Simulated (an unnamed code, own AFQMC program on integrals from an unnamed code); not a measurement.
# RuN2+ (doublet): quantum Monte Carlo beside coupled cluster at scale of all distances = 1.000, def2-SVP

Aim: compute RuN2+ (doublet) with auxiliary-field quantum Monte Carlo on the same integrals as coupled cluster, and set the energies side by side.

The runs use the unnamed code, Gaussian basis, and an in-house AFQMC program on its integrals; all values are calculated; def2-SVP, frozen cores.

Plan: PBE (unrestricted); CCSD(T) on ROHF; CCSDT(Q) on ROHF; r2SCAN (unrestricted); PBE0 (unrestricted); B3LYP (unrestricted); wB97M-V (unrestricted); B2PLYP (unrestricted); Phaseless AFQMC, CISD trial on ROHF; Phaseless AFQMC, single-determinant trial on ROHF; CCSD(T) on UHF; CCSDT(Q) on UHF; Phaseless AFQMC, single-determinant trial on UHF.

9 further runs of the same task are left out: 1 for a known fault of the program, 8 that didn't finish. Runs told in other sessions of the task aren't counted.

## (1) The system

The geometry derives from a PBE0/def2-TZVP stationary point (not a proven minimum). All distances are scaled together. No spin-orbit coupling is included. Elements past krypton take def2 core potentials.

3 atoms, charge 1, spin multiplicity 2.

Atoms are counted from 1 here; the program's logs count them from 0.

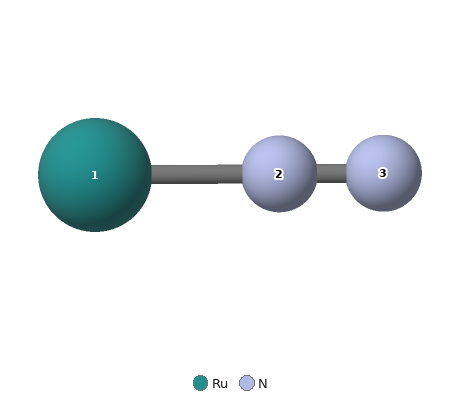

The geometry (ruthenium teal, nitrogen light blue); atoms are numbered from 1 in the order of the file.

## (2) PBE (unrestricted)

The input, in.yaml:

```yaml
crystal:
  periodic: [false, false, false]
  atoms:
    - {symbol: Ru, position_ang: [0.000000, 0.000000, 1.659267]}
    - {symbol: N, position_ang: [0.000000, 0.000000, -0.281733]}
    - {symbol: N, position_ang: [0.000000, 0.000000, -1.377533]}
basis:
  gaussian: {orbitals: def2-SVP}
total_charge: 1
magnetization: {spin_polarized: true, initial_magnetization: 1}
hamiltonian: {xc: {name: PBE}}
output: {orbitals: {seedname: orbitals}}
```

Command:

```bash
$ dft run in.yaml --threads 1 --pin off --events-out ev --progress --plain --max-ram 8192MiB --backend cpu
```

Log:

```text
Functional definition: PBE
  name "PBE"
  cite "Perdew, Burke & Ernzerhof, Phys. Rev. Lett. 77, 3865 (1996) doi:10.1103/PhysRevLett.77.3865"
  parent pbe
  parameter kappa = 0.804
  parameter beta = 0.06672455060314922
  exchange = pbe_x(kappa = kappa, mu = beta*pi^2/3)
  correlation = pbe_c(beta = beta)
643 factors; their error is unknown
mean field evaluation 1: about -5539.5948 eV, gradient 3.9e1 eV
mean field evaluation 2: about -5513.2560 eV, gradient 7.7e1 eV
mean field evaluation 4: about -5546.9929 eV, gradient 4.4e0 eV
mean field evaluation 8: about -5546.9521 eV, gradient 3.5e0 eV
mean field evaluation 16: about -5547.3766 eV, gradient 1.4e-3 eV
mean field evaluation 32: about -5546.6670 eV, gradient 4.6e0 eV
mean field evaluation 64: about -5547.3766 eV, gradient 3.8e-6 eV
mean field evaluation 96: about -5546.8404 eV, gradient 4.6e-2 eV
mean field evaluation 128: about -5547.0598 eV, gradient 6.5e-1 eV
mean field -5547.37660059 eV, -203.8623299246 hartree, gradient 8.4e-6 eV, S^2 1.542047; 12 other end points of the search recorded, 0 dependent functions left out
reference -5547.37664005 eV, -203.8623313747 hartree; 15, 14 occupied and 44, 45 virtual orbitals, 643 factors
Total energy: -5547.37664005 eV, -203.8623313747 hartree
```

It took 14 s on 1 thread of AMD EPYC 7R13 (Zen 3), shared host; peak memory 0.73 GiB.

From the report: ⟨S²⟩ of the determinant 1.542 (pure doublet: 0.75). The determinant of PBE (⟨S²⟩ 1.54) is far from a pure spin state, so its energy mixes those of several spin states; that is harmless only where they are near-degenerate.

## (3) CCSD(T) on ROHF

Changes to in.yaml since step 2:

```diff
@@ -9,4 +9,3 @@
 total_charge: 1
-magnetization: {spin_polarized: true, initial_magnetization: 1}
-hamiltonian: {xc: {name: PBE}}
-output: {orbitals: {seedname: orbitals}}
+magnetization: {spin_polarized: false, initial_magnetization: 1}
+correlation: {method: ccsd_t, electrons: outside_noble_gas, hamiltonian_folder: ham}
```

Command:

```bash
$ dft run in.yaml --threads 1 --pin off --events-out ev --progress --plain --max-ram 24576MiB --backend cuda --devices 0, --max-vram 18GiB
```

Log, cut to the lines that bear on the results:

```text
Functional definition: HF
  name "HF"
  cite "Fock, Z. Phys. 61, 126 (1930) doi:10.1007/BF01340294"
  parent pbe
[...]
616 factors; integrals over basis functions are off by at most 1.1e-3 eV
[...]
mean field -5514.55803078 eV, -202.6562697294 hartree, gradient 9.1e-6 eV, S^2 0.750000; 24 other end points of the search recorded, 0 dependent functions left out
[...]
determinant -5514.55803078 eV, -202.6562697294 hartree, with singles and doubles -5526.77287557 eV, -203.1051569960 hartree
determinant -5513.79690613 eV, -202.6282989145 hartree, with singles and doubles -5526.01484036 eV, -203.0772997157 hartree
determinant -5513.50125115 eV, -202.6174337942 hartree, with singles and doubles -5525.78797203 eV, -203.0689624586 hartree
determinant -5513.04777905 eV, -202.6007690023 hartree, with singles and doubles -5525.25234070 eV, -203.0492783703 hartree
[...]
determinant -5511.83179665 eV, -202.5560824730 hartree, with singles and doubles -5524.41860926 eV, -203.0186393051 hartree
determinant -5511.81775143 eV, -202.5555663209 hartree, with singles and doubles -5524.72490963 eV, -203.0298956357 hartree
determinant -5511.33802335 eV, -202.5379366390 hartree, with singles and doubles -5524.06923455 eV, -203.0058000212 hartree
unrestricted determinant -5515.12887949 eV, -202.6772480327 hartree, S^2 1.5750
6 core orbitals not correlated: weight in the atoms' cores, before any rotation towards them, 0.999 or more for the frozen orbitals, at most 0.001 for the correlated occupied ones
reference -5514.55803078 eV, -202.6562697294 hartree; 9, 8 occupied and 44, 45 virtual orbitals, 616 factors
second order -11.94959926 eV of doubles, -0.00326726 eV of singles
cycle   1  -12.21553367 eV  change   -6.9e-4 eV  update   4.0e-3
[...]
cycle  12  -12.22246289 eV  change    1.4e-5 eV  update   1.3e-5
perturbative correction -0.53815534 eV, -0.0197768439 hartree
Total energy: -5527.31864900 eV, -203.1252137997 hartree
```

It took 14 s on 1 × NVIDIA H100 80GB HBM3 with 1 thread of AMD EPYC 7R13 (Zen 3), shared host; peak host memory 0.79 GiB.

From the report: correlation -12.7606 eV; T1 0.020; largest double amplitude 0.07.

This run also writes the integrals to the folder ham.

## (4) CCSDT(Q) on ROHF

Changes to in.yaml since step 3:

```diff
@@ -10,2 +10,2 @@
 magnetization: {spin_polarized: false, initial_magnetization: 1}
-correlation: {method: ccsd_t, electrons: outside_noble_gas, hamiltonian_folder: ham}
+correlation: {method: ccsdt_q, electrons: outside_noble_gas}
```

The command is unchanged.

Log, cut to the lines that bear on the results:

```text
Functional definition: HF
  name "HF"
  cite "Fock, Z. Phys. 61, 126 (1930) doi:10.1007/BF01340294"
  parent pbe
[...]
1074 factors; integrals over basis functions are off by at most 1.9e-7 eV
[...]
mean field -5514.55815375 eV, -202.6562742486 hartree, gradient 9.1e-6 eV, S^2 0.750000; 24 other end points of the search recorded, 0 dependent functions left out
[...]
determinant -5514.55815375 eV, -202.6562742486 hartree, with singles and doubles -5526.77298802 eV, -203.1051611283 hartree
determinant -5513.79701173 eV, -202.6283027951 hartree, with singles and doubles -5526.01494121 eV, -203.0773034220 hartree
determinant -5513.50137983 eV, -202.6174385234 hartree, with singles and doubles -5525.78809675 eV, -203.0689670417 hartree
determinant -5513.04789810 eV, -202.6007733772 hartree, with singles and doubles -5525.25245441 eV, -203.0492825488 hartree
[...]
determinant -5511.83191314 eV, -202.5560867541 hartree, with singles and doubles -5524.41871291 eV, -203.0186431141 hartree
determinant -5511.81784060 eV, -202.5555695976 hartree, with singles and doubles -5524.72498087 eV, -203.0298982539 hartree
determinant -5511.33814732 eV, -202.5379411947 hartree, with singles and doubles -5524.06934125 eV, -203.0058039422 hartree
unrestricted determinant -5515.12899179 eV, -202.6772521597 hartree, S^2 1.5750
6 core orbitals not correlated: weight in the atoms' cores, before any rotation towards them, 0.999 or more for the frozen orbitals, at most 0.001 for the correlated occupied ones
reference -5514.55815375 eV, -202.6562742486 hartree; 9, 8 occupied and 44, 45 virtual orbitals, 1074 factors
second order -11.94960636 eV of doubles, -0.00326723 eV of singles
cycle   1  -11.60179527 eV  change    3.5e-1 eV  update   1.2e-1
[...]
cycle  36  -12.80492924 eV  change    8.5e-8 eV  update   1.1e-6
perturbative correction -0.06094601 eV, -0.0022397244 hartree
Total energy: -5527.42402900 eV, -203.1290864430 hartree
```

It took 25 s on 1 × NVIDIA H100 80GB HBM3 with 1 thread of AMD EPYC 7R13 (Zen 3), shared host; peak host memory 0.96 GiB.

From the report: correlation -12.8659 eV; T1 0.021; largest double amplitude 0.11.

## (5) r2SCAN (unrestricted)

Changes to in.yaml since step 4:

```diff
@@ -9,3 +9,3 @@
 total_charge: 1
-magnetization: {spin_polarized: false, initial_magnetization: 1}
-correlation: {method: ccsdt_q, electrons: outside_noble_gas}
+magnetization: {spin_polarized: true, initial_magnetization: 1}
+hamiltonian: {xc: {name: r2SCAN}}
```

Command:

```bash
$ dft run in.yaml --threads 1 --pin off --events-out ev --progress --plain --max-ram 8192MiB --backend cpu
```

Log, cut to the lines that bear on the results:

```text
Functional definition: r2SCAN
  name "r2SCAN"
  cite "Furness, Kaplan, Ning, Perdew & Sun, J. Phys. Chem. Lett. 11, 8208 (2020) doi:10.1021/acs.jpclett.0c02405"
  cite "Furness, Kaplan, Ning, Perdew & Sun, J. Phys. Chem. Lett. 11, 9248 (2020) doi:10.1021/acs.jpclett.0c03077"
  parent r2scan
[...]
643 factors; their error is unknown
[...]
mean field -5549.31289627 eV, -203.9334874785 hartree, gradient 2.8e-6 eV, S^2 1.592061; 17 other end points of the search recorded, 0 dependent functions left out
reference -5549.31290813 eV, -203.9334879143 hartree; 15, 14 occupied and 44, 45 virtual orbitals, 643 factors
Total energy: -5549.31290813 eV, -203.9334879143 hartree
```

Run time: 28 s. Hardware: 1 thread of AMD EPYC 7R13 (Zen 3), shared host; peak memory 0.73 GiB.

From the report: ⟨S²⟩ of the determinant 1.592 (pure doublet: 0.75). The determinant of r2SCAN (⟨S²⟩ 1.59) is far from a pure spin state, so its energy mixes those of several spin states; that is harmless only where they are near-degenerate.

## (6) PBE0 (unrestricted)

Changes to in.yaml since step 5:

```diff
@@ -10,2 +10,3 @@
 magnetization: {spin_polarized: true, initial_magnetization: 1}
-hamiltonian: {xc: {name: r2SCAN}}
+hamiltonian: {xc: {name: PBE0}}
+output: {orbitals: {seedname: orbitals}}
```

Launched as before.

Log, cut to the lines that bear on the results:

```text
Functional definition: PBE0
  name "PBE0"
  cite "Adamo & Barone, J. Chem. Phys. 110, 6158 (1999) doi:10.1063/1.478522"
  cite "Perdew, Burke & Ernzerhof, Phys. Rev. Lett. 77, 3865 (1996) doi:10.1103/PhysRevLett.77.3865"
  parent pbe
[...]
616 factors; integrals over basis functions are off by at most 1.1e-3 eV
[...]
mean field -5546.39853927 eV, -203.8263868342 hartree, gradient 7.1e-6 eV, S^2 1.554746; 4 other end points of the search recorded, 0 dependent functions left out
reference -5546.39856683 eV, -203.8263878471 hartree; 15, 14 occupied and 44, 45 virtual orbitals, 616 factors
Total energy: -5546.39856683 eV, -203.8263878471 hartree
```

Wall time 4.5 s (1 thread of AMD EPYC 7R13 (Zen 3), shared host); peak memory 1.6 GiB.

From the report: ⟨S²⟩ of the determinant 1.555 (pure doublet: 0.75). The determinant of PBE0 (⟨S²⟩ 1.55) is far from a pure spin state, so its energy mixes those of several spin states; that is harmless only where they are near-degenerate.

## (7) B3LYP (unrestricted)

Changes to in.yaml since step 6:

```diff
@@ -10,3 +10,2 @@
 magnetization: {spin_polarized: true, initial_magnetization: 1}
-hamiltonian: {xc: {name: PBE0}}
-output: {orbitals: {seedname: orbitals}}
+hamiltonian: {xc: {name: B3LYP}}
```

The command is unchanged.

Log, cut to the lines that bear on the results:

```text
Functional definition: B3LYP
  name "B3LYP"
  cite "Stephens, Devlin, Chabalowski & Frisch, J. Phys. Chem. 98, 11623 (1994) doi:10.1021/j100096a001"
  cite "Becke, Phys. Rev. A 38, 3098 (1988) doi:10.1103/PhysRevA.38.3098"
  cite "Lee, Yang & Parr, Phys. Rev. B 37, 785 (1988) doi:10.1103/PhysRevB.37.785"
  cite "Vosko, Wilk & Nusair, Can. J. Phys. 58, 1200 (1980) doi:10.1139/p80-159"
[...]
616 factors; integrals over basis functions are off by at most 1.1e-3 eV
[...]
mean field -5550.90691901 eV, -203.9920667338 hartree, gradient 7.4e-6 eV, S^2 1.521388; 5 other end points of the search recorded, 0 dependent functions left out
reference -5550.90712487 eV, -203.9920742991 hartree; 15, 14 occupied and 44, 45 virtual orbitals, 616 factors
Total energy: -5550.90712487 eV, -203.9920742991 hartree
```

It took 5.5 s on 1 thread of AMD EPYC 7R13 (Zen 3), shared host; peak memory 1.6 GiB.

From the report: ⟨S²⟩ of the determinant 1.521 (pure doublet: 0.75). The determinant of B3LYP (⟨S²⟩ 1.52) is far from a pure spin state, so its energy mixes those of several spin states; that is harmless only where they are near-degenerate.

## (8) wB97M-V (unrestricted)

Changes to in.yaml since step 7:

```diff
@@ -10,2 +10,3 @@
 magnetization: {spin_polarized: true, initial_magnetization: 1}
-hamiltonian: {xc: {name: B3LYP}}
+hamiltonian: {xc: {name: wB97M-V}}
+output: {orbitals: {seedname: orbitals}}
```

Same command.

Log, cut to the lines that bear on the results:

```text
Functional definition: wB97M-V
  name "wB97M-V"
  cite "Mardirossian & Head-Gordon, J. Chem. Phys. 144, 214110 (2016) doi:10.1063/1.4952647"
  cite "Becke, J. Chem. Phys. 107, 8554 (1997) doi:10.1063/1.475007"
  cite "Vydrov & Van Voorhis, J. Chem. Phys. 133, 244103 (2010) doi:10.1063/1.3521275"
  # Of w^i u^j: cxij and so on, Table III.
[...]
  gx(w, u) = 1 - cx + cx01*u + cx10*w
  gss(w, u) = css00 + css04*u^4 + css10*w + css20*w^2 + css43*w^4*u^3
  gos(w, u) = cos00 + cos10*w + (cos20 + cos21*u)*w^2 + (cos60 + cos61*u)*w^6
[...]
      + integral(e_c_pw_mod_opposite_spin*gos(b97_w_opposite, b97_u_opposite)) + vv10(b, c)
616 factors; integrals over basis functions are off by at most 1.1e-3 eV
140 factors; integrals over basis functions are off by at most 2.0e-5 eV
[...]
mean field -5547.08368028 eV, -203.8515653019 hartree, gradient 6.1e-6 eV, S^2 1.419707; 4 other end points of the search recorded, 0 dependent functions left out
reference -5547.08372661 eV, -203.8515670046 hartree; 15, 14 occupied and 44, 45 virtual orbitals, 616 factors
Total energy: -5547.08372661 eV, -203.8515670046 hartree
```

It took 15 s on 1 thread of AMD EPYC 7R13 (Zen 3), shared host; peak memory 1.6 GiB.

From the report: ⟨S²⟩ of the determinant 1.420 (pure doublet: 0.75). The determinant of wB97M-V (⟨S²⟩ 1.42) is far from a pure spin state, so its energy mixes those of several spin states; that is harmless only where they are near-degenerate.

## (9) B2PLYP (unrestricted)

Changes to in.yaml since step 8:

```diff
@@ -10,3 +10,3 @@
 magnetization: {spin_polarized: true, initial_magnetization: 1}
-hamiltonian: {xc: {name: wB97M-V}}
-output: {orbitals: {seedname: orbitals}}
+hamiltonian: {xc: {name: B2PLYP}}
+correlation: {electrons: outside_noble_gas}
```

The command is unchanged.

Log, cut to the lines that bear on the results:

```text
Functional definition: B2PLYP
  name "B2PLYP"
  cite "Grimme, J. Chem. Phys. 124, 034108 (2006) doi:10.1063/1.2148954"
  cite "Becke, Phys. Rev. A 38, 3098 (1988) doi:10.1103/PhysRevA.38.3098"
  cite "Lee, Yang & Parr, Phys. Rev. B 37, 785 (1988) doi:10.1103/PhysRevB.37.785"
[...]
616 factors; integrals over basis functions are off by at most 1.1e-3 eV
[...]
mean field -5537.94543421 eV, -203.5157409530 hartree, gradient 2.7e-6 eV, S^2 1.548045; 7 other end points of the search recorded, 0 dependent functions left out
6 core orbitals not correlated: weight in the atoms' cores, before any rotation towards them, 0.999 or more for the frozen orbitals, at most 0.001 for the correlated occupied ones
reference -5537.94556149 eV, -203.5157456304 hartree; 9, 8 occupied and 44, 45 virtual orbitals, 616 factors
second order -14.97175889 eV of doubles, -0.00000000 eV of singles
Total energy: -5541.98793639 eV, -203.6643001679 hartree
```

It took 8 s on 1 thread of AMD EPYC 7R13 (Zen 3), shared host; peak memory 1.6 GiB.

From the report: ⟨S²⟩ of the determinant 1.548 (pure doublet: 0.75). The determinant of B2PLYP (⟨S²⟩ 1.55) is far from a pure spin state, so its energy mixes those of several spin states; that is harmless only where they are near-degenerate.

## (10) Phaseless AFQMC, CISD trial on ROHF

It reads the integrals that the CCSD(T) run on this determinant wrote.

Command:

```bash
$ afqmc ham --method phaseless --trial cisd --walkers 4000 --populations 20 --least-time 60 --time-step 0.005 --steps-per-block 50 --equilibration-blocks 40 --max-blocks 4000 --target-error 0.00024 --factor-cut 1e-05 --start spin_pure --seed 2972 --release-times 0.24,0.6,1.2,1.8,2.6 --release-step 0.04 --release-every 4 --taylor-order 6
```

Log:

```text
orbitals 53  electrons 9 8  factors 442 of 616
reference energy -202.65626973 Eh
CCSD correlation -0.44916758 Eh in 19 cycles, weight of the determinant in the CISD state 0.8294
energy of the start -203.105424 Eh
 block  time / (1/Eh)  mean weight  energy / Eh
     1     0.250  1.0000  -203.098049
     2     0.500  1.0001  -203.106270
     3     0.750  0.9998  -203.111249
     4     1.000  0.9998  -203.115382
     5     1.250  1.0003  -203.118616
     6     1.500  0.9996  -203.117980
     7     1.750  0.9999  -203.120703
     8     2.000  0.9999  -203.120725
     9     2.250  0.9999  -203.122273
    10     2.500  1.0001  -203.124121
    11     2.750  1.0002  -203.125754
    16     4.000  1.0004  -203.122988
    21     5.250  1.0006  -203.124544
    26     6.500  1.0001  -203.127116
    31     7.750  1.0000  -203.127866
    36     9.000  1.0004  -203.124988
    41    10.250  0.9998  -203.126505
    46    11.500  1.0002  -203.129253
    51    12.750  1.0002  -203.125174
    56    14.000  0.9995  -203.128116
    61    15.250  1.0003  -203.129955
    66    16.500  1.0000  -203.127529
    71    17.750  0.9996  -203.128129
    76    19.000  1.0001  -203.132636
    81    20.250  1.0002  -203.125296
    86    21.500  1.0007  -203.125375
    91    22.750  0.9997  -203.126313
    96    24.000  1.0005  -203.125235
   101    25.250  1.0001  -203.126522
   106    26.500  1.0005  -203.124308
   111    27.750  1.0004  -203.126575
   116    29.000  1.0002  -203.126623
   121    30.250  0.9997  -203.125721
   126    31.500  0.9993  -203.129221
   131    32.750  1.0007  -203.126532
   136    34.000  0.9999  -203.127378
   141    35.250  1.0003  -203.128958
   146    36.500  0.9995  -203.127407
   151    37.750  1.0002  -203.125670
   156    39.000  0.9998  -203.128540
   161    40.250  1.0006  -203.130213
   166    41.500  1.0003  -203.132232
   171    42.750  0.9995  -203.126803
   176    44.000  0.9995  -203.126611
   181    45.250  0.9995  -203.128839
   186    46.500  0.9999  -203.129076
   191    47.750  1.0003  -203.124972
   196    49.000  0.9997  -203.126053
   201    50.250  1.0003  -203.126423
   206    51.500  1.0002  -203.126276
   211    52.750  1.0001  -203.129267
error from the spread of 20 populations
released: time / (1/Eh)  energy / Eh  error  mean overlap
  0.24  -203.128232  0.000273  0.9997
  0.60  -203.128432  0.000242  0.9959
  1.20  -203.129161  0.000396  0.9899
  1.80  -203.128664  0.000512  0.9907
  2.60  -203.128983  0.000873  0.9824
energy -203.127770 +/- 0.000293 Eh
```

Energy -5527.3882 ± 0.0080 eV. Caveats: constraint bias not in the error.

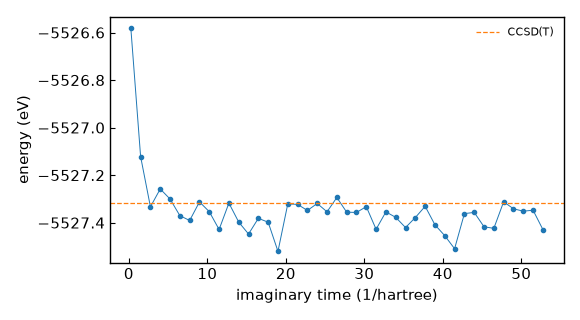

Block energies along the walk.

## (11) Phaseless AFQMC, single-determinant trial on ROHF

It reads the integrals that the CCSD(T) run on this determinant wrote.

Command:

```bash
$ afqmc ham --method phaseless --trial hf --walkers 4000 --populations 20 --least-time 40 --time-step 0.005 --steps-per-block 20 --equilibration-blocks 160 --max-blocks 4000 --target-error 0.0012000000000000001 --factor-cut 1e-05 --start spin_pure --seed 1116 --taylor-order 6
```

Log:

```text
orbitals 53  electrons 9 8  factors 442 of 616
reference energy -202.65626973 Eh
CCSD correlation -0.44916758 Eh in 19 cycles, weight of the determinant in the CISD state 0.8294
energy of the start -202.656270 Eh
 block  time / (1/Eh)  mean weight  energy / Eh
     1     0.100  1.0027  -202.787327
     2     0.200  1.0030  -202.872631
     3     0.300  1.0036  -202.932322
     4     0.400  1.0036  -202.978890
     5     0.500  1.0024  -203.009088
     6     0.600  1.0022  -203.024904
     7     0.700  1.0018  -203.039507
     8     0.800  1.0016  -203.058917
     9     0.900  1.0010  -203.070256
    10     1.000  1.0004  -203.071918
    11     1.100  1.0005  -203.078968
    21     2.100  0.9998  -203.111281
    31     3.100  0.9998  -203.106244
    41     4.100  1.0000  -203.127732
    51     5.100  0.9994  -203.119773
    61     6.100  1.0001  -203.131093
    71     7.100  0.9997  -203.133130
    81     8.100  1.0000  -203.132993
    91     9.100  0.9995  -203.119630
   101    10.100  1.0006  -203.129956
   111    11.100  1.0006  -203.129036
   121    12.100  0.9999  -203.122022
   131    13.100  1.0001  -203.138034
   141    14.100  1.0004  -203.125340
   151    15.100  1.0000  -203.127665
   161    16.100  0.9997  -203.126165
   171    17.100  1.0003  -203.126144
   181    18.100  1.0007  -203.125334
   191    19.100  0.9998  -203.125637
   201    20.100  0.9996  -203.132695
   211    21.100  1.0001  -203.133977
   221    22.100  1.0005  -203.131497
   231    23.100  0.9994  -203.125472
   241    24.100  1.0004  -203.135351
   251    25.100  1.0005  -203.130393
   261    26.100  0.9999  -203.126180
   271    27.100  1.0004  -203.128607
   281    28.100  1.0005  -203.135548
   291    29.100  1.0001  -203.133137
   301    30.100  1.0002  -203.117403
   311    31.100  0.9996  -203.136701
   321    32.100  1.0005  -203.123978
   331    33.100  1.0002  -203.135198
   341    34.100  1.0006  -203.133568
   351    35.100  1.0002  -203.125965
   361    36.100  1.0000  -203.120999
   371    37.100  1.0000  -203.112721
   381    38.100  1.0004  -203.133066
   391    39.100  1.0002  -203.142881
   401    40.100  0.9996  -203.129757
   411    41.100  1.0003  -203.137681
error from the spread of 20 populations
energy -203.128116 +/- 0.001481 Eh
```

Energy -5527.3976 ± 0.0403 eV. Caveats: constraint bias not in the error.

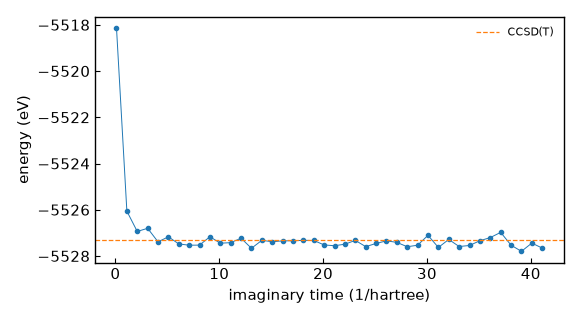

Block energies along the walk.

[end of part 1 of 2]
